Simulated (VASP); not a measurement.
## Sr2Fe2S2OF2: the band gap up a ladder of functionals

Aim: the band gap of Sr2Fe2S2OF2 at many levels of theory on one cell, with the cost of each. The levels: LDA, PBEsol, r2SCAN, TB-mBJ, SCAN, LAK, HSE06 and PBEsol + SOC. The start is a cell from a database of measured crystal structures.

Method: LDA, spin-polarised from a ferromagnetic start; plane waves and PAW (Sr_sv, Fe, S, O, F), in the first sound run; inputs show where later runs differ, in VASP 6.6.1.

### Step 1. Starting point

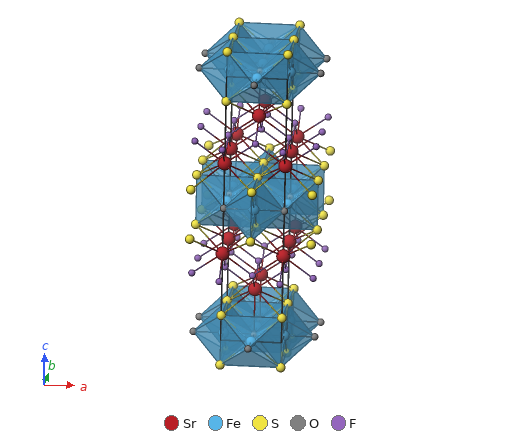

Start, viewed slightly off an axis; strontium red, iron blue, sulfur yellow, oxygen grey, fluorine purple. 1×2×1 cells are drawn. This picture shows the conventional cell, with its axes. Some periodic images of atoms are drawn too.

Structure file:

```xyz
9
Lattice="0.0000 -4.0400 0.0000 -4.0400 0.0000 0.0000 2.0200 -2.0200 -8.9990" Properties=species:S:1:pos:R:3 pbc="T T T"
Sr    0.0000   -4.0400   -5.9213
Sr   -2.0200   -2.0200   -3.0777
Fe   -2.0200    0.0000    0.0000
Fe    0.0000   -2.0200    0.0000
S    -2.0200   -2.0200   -7.3106
S     0.0000   -4.0400   -1.6884
O    -2.0200   -2.0200    0.0000
F     0.0000   -2.0200   -4.4995
F    -2.0200   -4.0400   -4.4995
```

### Step 2. Bands with LDA, k 4×4×4

Levels along the symmetry lines show where the bands peak and cross; KPOINTS_OPT computes them in the converged potential. LDA, the lowest rung, knows the local density alone.

Contents of INCAR:

```
SYSTEM = Sr2Fe2S2OF2
PREC = Accurate
ENCUT = 520
EDIFF = 1E-06
NELM = 100
ISMEAR = 0
SIGMA = 0.02
LREAL = .FALSE.
ALGO = Normal
GGA = CA
NBANDS = 64
ISPIN = 2
MAGMOM = 0 0 3 3 0 0 0 0 0
LASPH = .TRUE.
LMAXMIX = 4
LORBIT = 11
LWAVE = .FALSE.
LCHARG = .FALSE.
KPAR = 8
```

Contents of POSCAR:

```
Sr2Fe2S2OF2
1.0
    0.0000000000     -4.0400000000      0.0000000000
   -4.0400000000      0.0000000000      0.0000000000
    2.0200000000     -2.0200000000     -8.9990000000
Sr Fe S O F
2 2 2 1 2
Direct
    0.6710000000      0.3290000000      0.6580000000
    0.3290000000      0.6710000000      0.3420000000
    0.0000000000      0.5000000000      0.0000000000
    0.5000000000      0.0000000000      0.0000000000
    0.0938100000      0.9061900000      0.8123800000
    0.9061900000      0.0938100000      0.1876200000
    0.5000000000      0.5000000000      0.0000000000
    0.2500000000      0.2500000000      0.5000000000
    0.7500000000      0.7500000000      0.5000000000
```

Contents of KPOINTS:

```
Automatic mesh
0
Gamma
4 4 4
0 0 0
```

Contents of KPOINTS_OPT:

```
Line mode
12
Line-mode
Reciprocal
  0.00000000   0.00000000   0.00000000 GAMMA
  0.50000000  -0.50000000   0.50000000 X

  0.50000000  -0.50000000   0.50000000 X
  0.52519325  -0.47480675   0.50000000 Y

  0.52519325  -0.47480675   0.50000000 Y
  0.52519325   0.00000000   0.26259663 S

  0.52519325   0.00000000   0.26259663 S
  0.00000000   0.00000000   0.00000000 GAMMA

  0.00000000   0.00000000   0.00000000 GAMMA
  0.00000000   0.00000000  -0.50000000 Z

  0.00000000   0.00000000  -0.50000000 Z
  0.47480675   0.00000000  -0.26259663 S1

  0.47480675   0.00000000  -0.26259663 S1
  0.50000000   0.00000000   0.00000000 N

  0.50000000   0.00000000   0.00000000 N
  0.50000000  -0.50000000   0.25000000 P

  0.50000000  -0.50000000   0.25000000 P
  0.47480675  -0.47480675  -0.02519325 Y1

  0.47480675  -0.47480675  -0.02519325 Y1
  0.00000000   0.00000000  -0.50000000 Z

  0.50000000  -0.50000000   0.50000000 X
  0.50000000  -0.50000000   0.25000000 P
```

The projector-augmented-wave data sets are Sr_sv, Fe, S, O and F (PBE family, release 64).

On the command line:

```sh
mpirun -np 8 vasp_std
```

Output:

```text
[banner, memory and clock lines left out]
running    8 mpi-ranks, on    1 nodes
 distrk:  each k-point on    1 cores,    8 groups
 distr:  one band on    1 cores,    1 groups

 POSCAR found type information on POSCAR SrFeS O F
 POSCAR found :  5 types and       9 ions
|                                                                             |
|           W    W    AA    RRRRR   N    N  II  N    N   GGGG   !!!           |
|           W    W   A  A   R    R  NN   N  II  NN   N  G    G  !!!           |
|           W    W  A    A  R    R  N N  N  II  N N  N  G       !!!           |
|           W WW W  AAAAAA  RRRRR   N  N N  II  N  N N  G  GGG   !            |
|           WW  WW  A    A  R   R   N   NN  II  N   NN  G    G                |
|           W    W  A    A  R    R  N    N  II  N    N   GGGG   !!!           |
|                                                                             |
|     For optimal performance we recommend to set                             |
|       NCORE = 2 up to number-of-cores-per-socket                            |
|     NCORE specifies how many cores store one orbital (NPAR=cpu/NCORE).      |
|     This setting can greatly improve the performance of VASP for DFT.       |
|     The default, NCORE=1 might be grossly inefficient on modern             |
|     multi-core architectures or massively parallel machines. Do your        |
|     Unfortunately you need to use the default for GW and RPA                |
|     calculations (for HF NCORE is supported but not extensively tested      |
|     yet).                                                                   |
|                                                                             |

|                                                                             |
|               ----> ADVICE to this user running VASP <----                  |
|                                                                             |
|     You enforced a specific xc type in the INCAR file but a different       |
|     [... a line on the potential file left out ...]
|     I HOPE YOU KNOW WHAT YOU ARE DOING!                                     |
|                                                                             |

 LDA part: xc-table for (Slater(with rela. corr.)+CA(PZ))
 , standard interpolation
 POSCAR, INCAR and KPOINTS ok, starting setup
 FFT: planning ... GRIDC
 FFT: planning ... GRID_SOFT
 FFT: planning ... GRID
 WAVECAR not read
 entering main loop
       N       E                     dE             d eps       ncg     rms          rms(c)
DAV:   1     0.616940826233E+03    0.61694E+03   -0.28525E+04  3328   0.107E+03
DAV:   2     0.558687157413E+01   -0.61135E+03   -0.55832E+03  3488   0.300E+02
DAV:   3    -0.622646942788E+02   -0.67852E+02   -0.64251E+02  3992   0.108E+02
DAV:   4    -0.670579875277E+02   -0.47933E+01   -0.47192E+01  5768   0.226E+01
DAV:   5    -0.672130721081E+02   -0.15508E+00   -0.15433E+00  4480   0.338E+00    0.344E+01
DAV:   6    -0.683409102604E+02   -0.11278E+01   -0.43534E+01  4448   0.499E+01    0.491E+01
DAV:   7    -0.610404642340E+02    0.73004E+01   -0.37974E+01  4384   0.598E+01    0.186E+01
DAV:   8    -0.608574202605E+02    0.18304E+00   -0.31910E+00  4456   0.763E+00    0.905E+00
DAV:   9    -0.605325014892E+02    0.32492E+00   -0.58340E-01  5152   0.646E+00    0.286E+00
DAV:  10    -0.605436614790E+02   -0.11160E-01   -0.19739E-01  4760   0.182E+00    0.150E+00
DAV:  11    -0.605531099227E+02   -0.94484E-02   -0.13002E-02  4880   0.770E-01    0.880E-01
DAV:  12    -0.605540979491E+02   -0.98803E-03   -0.37973E-03  5056   0.392E-01    0.276E-01
DAV:  13    -0.605541573672E+02   -0.59418E-04   -0.16994E-03  4496   0.165E-01    0.130E-01
DAV:  14    -0.605541301246E+02    0.27243E-04   -0.95324E-05  4288   0.555E-02    0.589E-02
DAV:  15    -0.605541348991E+02   -0.47744E-05   -0.27353E-05  4496   0.232E-02    0.247E-02
DAV:  16    -0.605541356433E+02   -0.74425E-06   -0.41896E-06  4104   0.168E-02
   1 F= -.60554136E+02 E0= -.60553571E+02  d E =-.112931E-02  mag=     7.2489
 Start KPOINTS_OPT (optional k-point list driver)
k-point batch [1-13\132]
       N       E                     dE             ncg
DAV:   1     0.339035127283E+04   -0.14542E+05     3328
DAV:   2    -0.432673882717E+04   -0.77171E+04     3408
DAV:   3    -0.521234980009E+04   -0.88561E+03     3904
DAV:   4    -0.527728516900E+04   -0.64935E+02     5840
DAV:   5    -0.527876739997E+04   -0.14822E+01     4400
DAV:   6    -0.527879154661E+04   -0.24147E-01     4768
DAV:   7    -0.527879205770E+04   -0.51109E-03     4440
DAV:   8    -0.527879207505E+04   -0.17350E-04     4752
DAV:   9    -0.527879207529E+04   -0.24372E-06     2888
[...]
k-point batch [131-132\132]
       N       E                     dE             ncg
DAV:   1     0.241627419377E+05   -0.42195E+04      512
DAV:   2     0.229999654538E+05   -0.11628E+04      520
DAV:   3     0.228698052383E+05   -0.13016E+03      608
DAV:   4     0.228603425023E+05   -0.94627E+01      936
DAV:   5     0.228601700127E+05   -0.17249E+00      656
DAV:   6     0.228601664303E+05   -0.35824E-02      760
DAV:   7     0.228601663884E+05   -0.41894E-04      664
DAV:   8     0.228601663866E+05   -0.18388E-05      704
DAV:   9     0.228601663866E+05   -0.25608E-07      472
```

Elapsed: 3.2 min, on 8 MPI ranks of Intel Xeon 6975P-C (Granite Rapids), shared host; peak memory 4.1 GiB; 25 min of CPU time.

Lines that name or quote the potential files are left out of all logs, and their timing lines are given in words.

Parts of OUTCAR (step 2):

```text
ion  position               nearest neighbor table
   1  0.671  0.329  0.658-   8 2.47   8 2.47   9 2.47   9 2.47   7 3.08   5 3.18   5 3.18   5 3.18
                             5 3.18   3 3.68   4 3.68   3 3.68   4 3.68   2 4.03   2 4.03   2 4.03
   2  0.329  0.671  0.342-   8 2.47   8 2.47   9 2.47   9 2.47   7 3.08   6 3.18   6 3.18   6 3.18
                             6 3.18   3 3.68   4 3.68   3 3.68   4 3.68   1 4.03   1 4.03   1 4.03
   3  0.000  0.500  0.000-   7 2.02   7 2.02   5 2.63   6 2.63   6 2.63   5 2.63   4 2.86   4 2.86
                             4 2.86   4 2.86   2 3.68   1 3.68   1 3.68   2 3.68
   4  0.500  0.000  0.000-   7 2.02   7 2.02   5 2.63   6 2.63   6 2.63   5 2.63   3 2.86   3 2.86
                             3 2.86   3 2.86   2 3.68   2 3.68   1 3.68   1 3.68
   5  0.094  0.906  0.812-   3 2.63   4 2.63   4 2.63   3 2.63   1 3.18   1 3.18   1 3.18   1 3.18

  LATTYP: Found a body centered tetragonal cell.
 ALAT       =     4.0400000000
 C/A-ratio  =     4.4549504950

 Subroutine GETGRP returns: Found 16 space group operations
 (whereof 16 operations were pure point group operations)

The static configuration has the point symmetry D_4h.

 Found     13 irreducible k-points:

   k-points           NKPTS =     13   k-points in BZ     NKDIM =     13   number of bands    NBANDS=     64

   dimension x,y,z NGX =    30 NGY =   30 NGZ =   70
   dimension x,y,z NGXF=    60 NGYF=   60 NGZF=  140

   ENCUT  =  520.0 eV  38.22 Ry    6.18 a.u.   7.51  7.51 17.56*2*pi/ulx,y,z

   NELECT =      68.0000    total number of electrons

 k-points in reciprocal lattice and weights: Automatic mesh
   0.00000000  0.00000000  0.00000000       0.016
   0.25000000  0.00000000  0.00000000       0.125
   0.50000000  0.00000000  0.00000000       0.062
   0.25000000  0.25000000  0.00000000       0.062
   0.50000000  0.25000000  0.00000000       0.250
  -0.25000000  0.25000000  0.00000000       0.125
   0.50000000  0.50000000  0.00000000       0.031
   0.00000000  0.00000000  0.25000000       0.031
   0.50000000  0.00000000  0.25000000       0.062
  -0.25000000  0.00000000  0.25000000       0.125
  -0.25000000  0.25000000  0.25000000       0.062
   0.50000000  0.50000000  0.25000000       0.031
   0.00000000  0.00000000  0.50000000       0.016

 average (electrostatic) potential at core
       1 -36.2412       2 -36.2412       3 -45.1121       4 -45.1121       5 -87.1817
       6 -87.1817       7 -71.8991       8 -75.7300       9 -75.7300

 E-fermi :   4.0284

 spin component 1
 k-point     1 :       0.0000    0.0000    0.0000
  band No.  band energies     occupation
    ...
     34       2.1505      1.00000
     35       2.3816      1.00000
     36       2.8900      1.00000
     37       3.4708      1.00000
     38       3.4708      1.00000
     39       6.2422      0.00000
     40       6.4280      0.00000
     41       6.9450      0.00000
     42       8.2085      0.00000
     43       8.9528      0.00000
    ...

 k-point     2 :       0.2500    0.0000    0.0000
  band No.  band energies     occupation
    ...
     34       2.2131      1.00000
     35       2.3826      1.00000
     36       2.9455      1.00000
     37       3.3826      1.00000
     38       3.5134      1.00000
     39       7.2435      0.00000
     40       7.3972      0.00000
     41       8.0088      0.00000
     42       8.1772      0.00000
     43       8.5981      0.00000
    ...

 k-point     3 :       0.5000    0.0000    0.0000
  band No.  band energies     occupation
    ...
     34       2.2915      1.00000
     35       2.3030      1.00000
     36       3.1622      1.00000
     37       3.3045      1.00000
     38       3.9883      0.99773
     39       6.9354      0.00000
     40       7.2689      0.00000
     41       8.1164      0.00000
     42       8.4831      0.00000
     43       8.9489      0.00000
    ...

 k-point     4 :       0.2500    0.2500    0.0000
  band No.  band energies     occupation
    ...
     34       2.3356      1.00000
     35       2.4467      1.00000
     36       3.4070      1.00000
     37       3.4110      1.00000
     38       3.7268      1.00000
     39       7.3004      0.00000
     40       8.3288      0.00000
     41       8.7675      0.00000
     42       8.9411      0.00000
     43       8.9744      0.00000
    ...

 k-point     5 :       0.5000    0.2500    0.0000
  band No.  band energies     occupation
    ...
     33       2.2294      1.00000
     34       2.4530      1.00000
     35       2.5284      1.00000
     36       3.5677      1.00000
     37       3.6100      1.00000
     38       4.1299      0.00000
     39       7.4515      0.00000
     40       8.5982      0.00000
     41       8.6815      0.00000
     42       8.8183      0.00000
    ...

 k-point     6 :      -0.2500    0.2500    0.0000
  band No.  band energies     occupation
    ...
     34       2.3496      1.00000
     35       2.4450      1.00000
     36       3.3554      1.00000
     37       3.4046      1.00000
     38       3.7212      1.00000
     39       7.4078      0.00000
     40       8.3744      0.00000
     41       8.6406      0.00000
     42       8.7052      0.00000
     43       8.8974      0.00000
    ...

  Total       -8.8195223     -8.8195223     -6.2600480      0.0000000     -0.0000000      0.0000000
  in kB      -96.2052255    -96.2052255    -68.2859352      0.0000000     -0.0000000      0.0000000
  external PRESSURE =     -86.8987954 kB  Pullay stress =       0.0000000 kB

  energy-cutoff  :      520.00
  volume of cell :      146.88
      direct lattice vectors                 reciprocal lattice vectors
     0.000000000 -4.040000000  0.000000000     0.000000000 -0.247524752  0.055561729
    -4.040000000  0.000000000  0.000000000    -0.247524752  0.000000000 -0.055561729
     2.020000000 -2.020000000 -8.999000000     0.000000000  0.000000000 -0.111123458

 POSITION                                       TOTAL-FORCE (eV/Angst)
 -----------------------------------------------------------------------------------
      0.00000     -4.04000     -5.92134        -0.000000     -0.000000      0.045940
     -2.02000     -2.02000     -3.07766        -0.000000     -0.000000     -0.045940
     -2.02000      0.00000      0.00000        -0.000000     -0.000000      0.000000
      0.00000     -2.02000      0.00000        -0.000000     -0.000000      0.000000
     -2.02000     -2.02000     -7.31061        -0.000000      0.000000     -0.641888
      0.00000     -4.04000     -1.68839         0.000000     -0.000000      0.641888
     -2.02000     -2.02000      0.00000        -0.000000     -0.000000      0.000000
      0.00000     -2.02000     -4.49950         0.000000     -0.000000      0.000000
     -2.02000     -4.04000     -4.49950         0.000000      0.000000      0.000000
 -----------------------------------------------------------------------------------
    total drift:                               -0.000000     -0.000000     -0.000000

  FREE ENERGIE OF THE ION-ELECTRON SYSTEM (eV)
  ---------------------------------------------------
  free  energy   TOTEN  =       -60.5541356433 eV

  energy  without entropy=      -60.5530063336  energy(sigma->0) =      -60.55357099

 total charge
# of ion       s       p       d       tot
------------------------------------------
    1        1.997   5.729   0.197   7.923
    2        1.997   5.729   0.197   7.923
    3        0.314   0.371   6.161   6.846
    4        0.314   0.371   6.161   6.846
    5        1.318   2.349   0.000   3.667
    6        1.318   2.349   0.000   3.667
    7        1.546   3.402   0.000   4.948
    8        1.725   4.352   0.000   6.078
    9        1.725   4.352   0.000   6.078
--------------------------------------------------
tot         12.256  29.004  12.716  53.976

 magnetization (x)
# of ion       s       p       d       tot
------------------------------------------
    1        0.002   0.003   0.005   0.010
    2        0.002   0.003   0.005   0.010
    3        0.014   0.016   3.113   3.142
    4        0.014   0.016   3.113   3.142
    5        0.016   0.150   0.000   0.166
    6        0.016   0.150   0.000   0.166
    7        0.021   0.194   0.000   0.214
    8        0.000   0.004   0.000   0.004
    9        0.000   0.004   0.000   0.004
--------------------------------------------------
tot          0.084   0.539   6.237   6.859

[... 6 further parts left out ...]
```

The magnetic state follows from one typed start and may not be the lowest. Experiment finds antiferromagnetic order in this phase (below 106 K, arxiv:1301.5056), so this ferromagnetic run describes another state. The k-mesh is coarse for a metal. The cell is typed on its shortest vectors, so the axes of tensors and the coordinates of k-points follow the printed cell and not the standard setting. The PAW data sets were made with PBE, though LDA sets exist; this is a small mismatch. At this level the cell is under a tension of 8.7 GPa, so at these settings it is away from equilibrium.

Numbers from this step:

- electronic steps: 16
- electrons: 68
- bands: 64
- irreducible k points: 13
- symmetry operations: 16
- free energy (TOTEN): -60.5541 eV
- energy at zero smearing: -60.5536 eV
- Fermi energy: 4.028 eV
- pressure: -8.690 GPa
- moment of the cell, from the last line of the log: 7.249 μB
- metallic: yes

Spin up. The electronic bands at the labelled points (eV, zero at the Fermi level; # counts the bands kept):

| point | #22 | #23 | #24 | #25 | #26 | #27 | #28 | #29 |
| --- | --- | --- | --- | --- | --- | --- | --- | --- |
| Γ | -1.65 | -1.14 | -0.56 | -0.56 | 2.21 | 2.40 | 2.92 | 4.18 |
| X | -1.24 | -0.34 | 0.21 | 0.22 | 3.53 | 4.45 | 5.32 | 5.60 |
| Y | -1.24 | -0.34 | 0.20 | 0.21 | 3.53 | 4.45 | 5.28 | 5.59 |
| S | -1.73 | -0.88 | -0.72 | -0.04 | 2.93 | 3.23 | 4.10 | 4.47 |
| Γ | -1.65 | -1.14 | -0.56 | -0.56 | 2.21 | 2.40 | 2.92 | 4.18 |
| Z | -1.65 | -1.07 | -0.54 | -0.54 | 2.39 | 2.88 | 3.10 | 3.68 |
| S1 | -1.73 | -0.88 | -0.72 | -0.04 | 2.93 | 3.23 | 4.10 | 4.47 |
| N | -1.72 | -0.87 | -0.72 | -0.04 | 2.91 | 3.24 | 4.09 | 4.45 |
| P | -1.24 | -0.34 | 0.21 | 0.21 | 3.54 | 4.40 | 5.50 | 5.62 |
| Y1 | -1.24 | -0.34 | 0.20 | 0.21 | 3.53 | 4.45 | 5.28 | 5.59 |
| Z | -1.65 | -1.07 | -0.54 | -0.54 | 2.39 | 2.88 | 3.10 | 3.68 |
| jump to X | -1.24 | -0.34 | 0.21 | 0.22 | 3.53 | 4.45 | 5.32 | 5.60 |
| P | -1.24 | -0.34 | 0.21 | 0.21 | 3.54 | 4.40 | 5.50 | 5.62 |

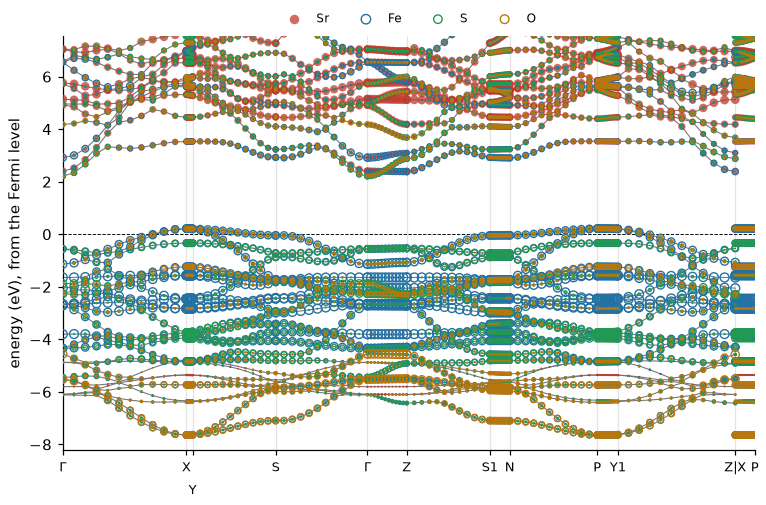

Electronic bands along the path; dots are coloured as in the legend, and their area grows with the weight.

Spin down. Electronic bands along the path, in eV, zero at the Fermi level; # counts the bands kept:

| point | #14 | #15 | #16 | #17 | #18 | #19 | #20 | #21 |
| --- | --- | --- | --- | --- | --- | --- | --- | --- |
| Γ | -2.02 | -1.64 | -1.48 | -0.56 | -0.25 | 0.14 | 0.14 | 0.61 |
| X | -3.54 | -2.67 | -0.53 | -0.53 | 0.50 | 0.55 | 1.01 | 1.01 |
| Y | -3.53 | -2.66 | -0.53 | -0.52 | 0.50 | 0.55 | 1.00 | 1.01 |
| S | -2.61 | -2.23 | -0.30 | -0.28 | -0.08 | 0.05 | 0.68 | 0.84 |
| Γ | -2.02 | -1.64 | -1.48 | -0.56 | -0.25 | 0.14 | 0.14 | 0.61 |
| Z | -2.04 | -2.04 | -1.48 | -0.59 | -0.30 | 0.14 | 0.14 | 0.60 |
| S1 | -2.61 | -2.23 | -0.30 | -0.28 | -0.08 | 0.05 | 0.68 | 0.84 |
| N | -2.57 | -2.26 | -0.30 | -0.29 | -0.09 | 0.07 | 0.67 | 0.85 |
| P | -3.54 | -2.67 | -0.53 | -0.53 | 0.50 | 0.55 | 1.01 | 1.01 |
| Y1 | -3.53 | -2.66 | -0.53 | -0.52 | 0.50 | 0.55 | 1.00 | 1.01 |
| Z | -2.04 | -2.04 | -1.48 | -0.59 | -0.30 | 0.14 | 0.14 | 0.60 |
| jump to X | -3.54 | -2.67 | -0.53 | -0.53 | 0.50 | 0.55 | 1.01 | 1.01 |
| P | -3.54 | -2.67 | -0.53 | -0.53 | 0.50 | 0.55 | 1.01 | 1.01 |

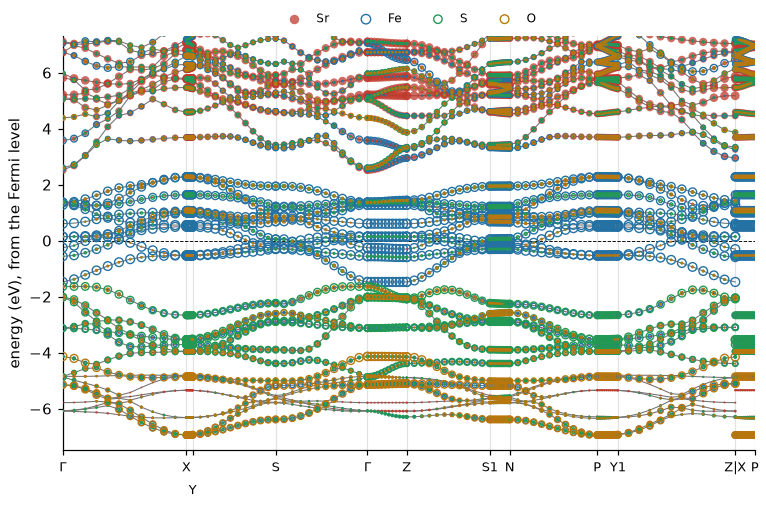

Electronic bands along the path; dots are coloured as in the legend, and their area grows with the weight.

Spin moment in the PAW sphere by atom:

| atom | spin moment in the PAW sphere (μB) |
| --- | --- |
| Sr1 | 0.01 |
| Sr2 | 0.01 |
| Fe3 | 3.14 |
| Fe4 | 3.14 |
| S5 | 0.17 |
| S6 | 0.17 |
| O7 | 0.21 |
| F8 | 0.00 |
| F9 | 0.00 |

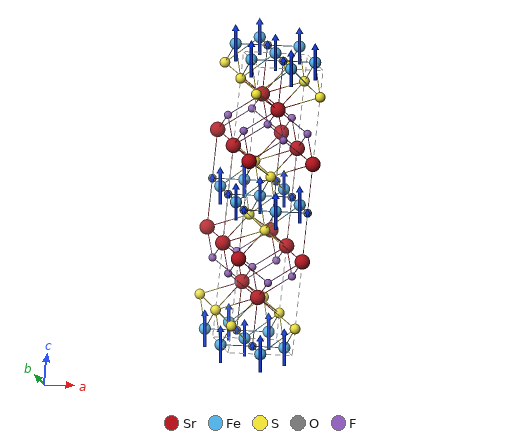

Spin moment in the PAW sphere as arrows, the longest 3.14 μB. Up and down stand for the sign. Arrows give size and sign along the axis of quantisation, drawn up and down the page. Each arrow also spans its atom, so small moments look longer than they are. 1×2×1 conventional cells are drawn. Some periodic images of atoms are drawn too.

[end of part 1 of 6]

[Lines on the potential files, build, host, timing and source positions are cut from VASP's logs without a mark.]

[Logs are printed without paths, hosts, clocks, repeated set-up lines and the standing remarks that a program may print on its own settings, such as how far it seeks lower states.]

[Hosts, paths, dates, database ids (printed as entryN), source tags and the programs' standing remarks are cut or masked in the printed files.]

[A measured line is paired with the nearest computed mode of its activity, which favours agreement.]

[In band tables of VASP the shares of atoms and orbitals are scaled to a sum of 1 inside the atoms' spheres.]
